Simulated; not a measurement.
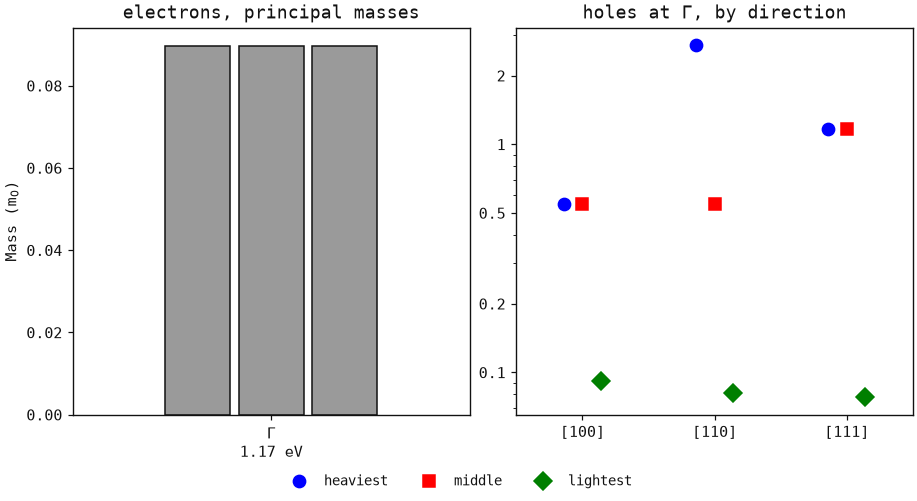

Effective masses at the band extrema of zincblende CdTe, space group F-43m, 2 atoms in the primitive cell, in a cell relaxed beforehand (cubic a = 6.556 Å), in units of the free-electron mass, from finite differences of the levels. Left, the three principal masses of each conduction valley, with its energy above the valence top; right, the masses of the bands that meet at the valence top.

Method: r2SCAN, built-in PAW set, no spin polarisation, no spin-orbit coupling, 6×6×6 k mesh, 500 eV cutoff.

> What are the masses of the lowest valley?

It lies at Γ, 1.17 eV above the valence top, and is isotropic with m* = 0.0896.

> How do the hole masses depend on direction?

Along [100] 0.546, 0.546 and 0.0918; along [110] 2.72, 0.546 and 0.081; along [111] 1.17, 1.17 and 0.0779.

Spin-orbit coupling is left out, which matters for Te. The PAW data sets were made with another functional. LDA, GGA and most meta-GGA functionals understate gaps. Without spin-orbit coupling the bands that meet at the top aren't the heavy and light holes of experiment. An understated gap makes light masses too light.

The run behind this (2 atoms in its input) took 5.7 s on one thread of Intel Xeon 6975P-C (Granite Rapids), with a peak memory of 0.49 GiB. Command: `dft run input.yaml --threads 1 --pin off --max-ram 3072MiB --backend cpu --events-out ev --progress --plain --runs-dir out`. The host was shared with other jobs. The program was a development build.
